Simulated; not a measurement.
# GaNS (triplet): geometry optimisation

Aim: relax a generated start of GaNS (triplet) and see which bonds hold.

Computed with an electronic-structure code, Gaussian basis. Level: UKS PBE0/def2-TZVP.

## Step 1: The starting structure

3 atoms, charge 0, spin multiplicity 3.

Atoms are counted from 1 here; the program's logs count them from 0.

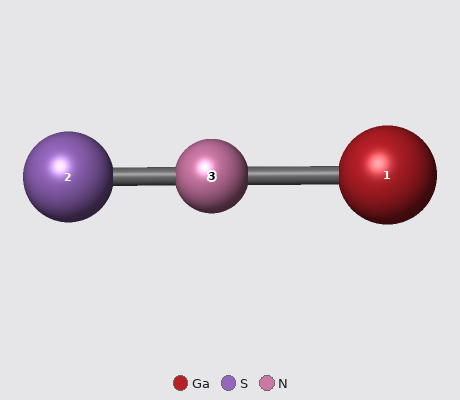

The starting geometry (gallium red, sulfur purple, nitrogen pink); atoms are numbered from 1 in the order of the file.

The start was built by rule and, where that kept it together, relaxed with GFN2-xTB. Sticks and bond lists go by distance. No spin-orbit coupling is included. 

## Step 2: The run

in.yaml reads:

```yaml
crystal:
  periodic: [false, false, false]
  atoms:
    - {symbol: Ga, position_ang: [0.000000, 0.000000, -1.789363]}
    - {symbol: S, position_ang: [0.000000, 0.000000, 1.671465]}
    - {symbol: N, position_ang: [0.000000, 0.000000, 0.117898]}
basis:
  gaussian: {orbitals: def2-TZVP}
magnetization: {spin_polarized: true, initial_magnetization: 2}
hamiltonian: {xc: pbe0}
relax: {f_tol: 0.004, max_steps: 80}
```

On the command line:

```bash
$ dft run in.yaml --threads 1 --pin off --events-out ev --progress --plain --max-ram 2176MiB
```

The program printed (excerpt; [...] marks lines left out):

```text
Functional definition: PBE0
  name "PBE0"
  cite "Adamo & Barone, J. Chem. Phys. 110, 6158 (1999) doi:10.1063/1.478522"
  cite "Perdew, Burke & Ernzerhof, Phys. Rev. Lett. 77, 3865 (1996) doi:10.1103/PhysRevLett.77.3865"
  parent pbe
[...]
839 factors; their error is unknown
[...]
mean field -64690.96301934 eV, -2377.3490418510 hartree, gradient 7.3e-6 eV, S^2 2.011345; 0 other end points of the search recorded, 0 dependent functions left out
[...]
reference -64690.96304227 eV, -2377.3490426937 hartree; 28, 26 occupied and 88, 90 virtual orbitals, 839 factors
relax step   1: F+E_penalty+E_count = -64690.96301934 eV  Δ(F+E_penalty+E_count) = +0.000e0 eV  max|allowed force component| = 1.073e0 eV/Å  Δτ_max = 0.0000 Å  (34 SCF iters, accepted)
[...]
relax step   4: F+E_penalty+E_count = -64690.97597794 eV  Δ(F+E_penalty+E_count) = -8.161e-6 eV  max|allowed force component| = 8.433e-3 eV/Å  Δτ_max = 0.0008 Å  (27 SCF iters, accepted)
[...]
relax step   5: F+E_penalty+E_count = -64690.97598107 eV  Δ(F+E_penalty+E_count) = -3.130e-6 eV  max|allowed force component| = 4.566e-4 eV/Å  Δτ_max = 0.0005 Å  (26 SCF iters, accepted)
839 factors; their error is unknown
[...]
mean field -64690.97598107 eV, -2377.3495181859 hartree, gradient 2.6e-5 eV, S^2 2.010843; 1 other end points of the search recorded, 0 dependent functions left out
[...]
reference -64690.97600402 eV, -2377.3495190293 hartree; 28, 26 occupied and 88, 90 virtual orbitals, 839 factors
Total energy: -64690.97600402 eV, -2377.3495190293 hartree
Atom 0 at    -0.000000    -0.000000    -1.780032 Å, force     0.000000     0.000000    -0.000355 eV/Å
Atom 1 at    -0.000000    -0.000000     1.655027 Å, force     0.000000     0.000000    -0.000102 eV/Å
Atom 2 at     0.000000     0.000000     0.125005 Å, force    -0.000000    -0.000000     0.000457 eV/Å
Dipole moment:     0.000000     0.000000    -0.229828 e Å
```

Run time: 26 s. Hardware: 1 thread of Arm Neoverse V2, shared host; peak memory 0.28 GiB.

Step by step:

| step | energy from step 1 (eV) | largest force component (eV/Å) |
| --- | --- | --- |
| 1 | 0.0000 | 1.0734 |
| 2 | -0.0091 | 0.6010 |
| 3 | -0.0130 | 0.0332 |
| 4 | -0.0130 | 0.0084 |
| 5 | -0.0130 | 0.0005 |

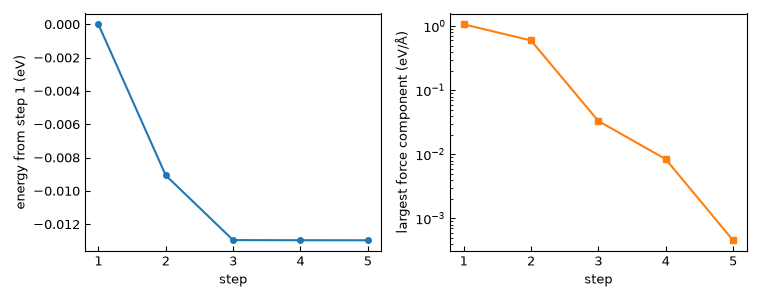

Energy and largest force along the relaxation.

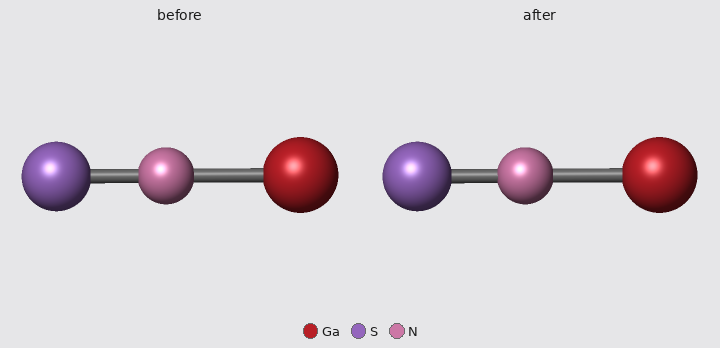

Before and after, at one scale.

Close pairs (by a distance rule), those that changed most:

| bond | before (Å) | after (Å) | change (Å) |
| --- | --- | --- | --- |
| S2–N3 | 1.554 | 1.530 | -0.024 |
| Ga1–N3 | 1.907 | 1.905 | -0.002 |

Mulliken charges at the end point, from the report:

| atom | value (e) |
| --- | --- |
| Ga1 | 0.26 |
| S2 | 0.06 |
| N3 | -0.32 |

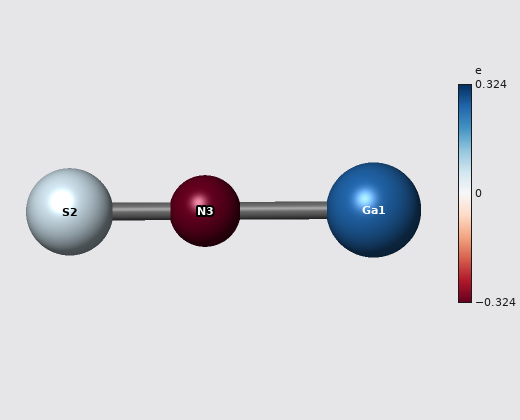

Mulliken charges at the end point, from the report, as colours on the atoms.

At the end: Bond lengths: Ga1–N3 1.905 Å, S2–N3 1.530 Å. Angles: Ga1–N3–S2 180.0°.

## Step 3: Summary of results

```
                  quantity           value
                     steps               5
             energy gained        0.013 eV
shift from the start (rms)         0.012 Å
              total energy  -64690.9760 eV
             dipole moment          1.10 D
                      ⟨S²⟩           2.011
```

The bonds of the start are those of the end. S2–N3 went from 1.554 to 1.530 Å. No vibrations were run, so this is a stationary point, not a proven minimum, and this spin need not be the ground state's.
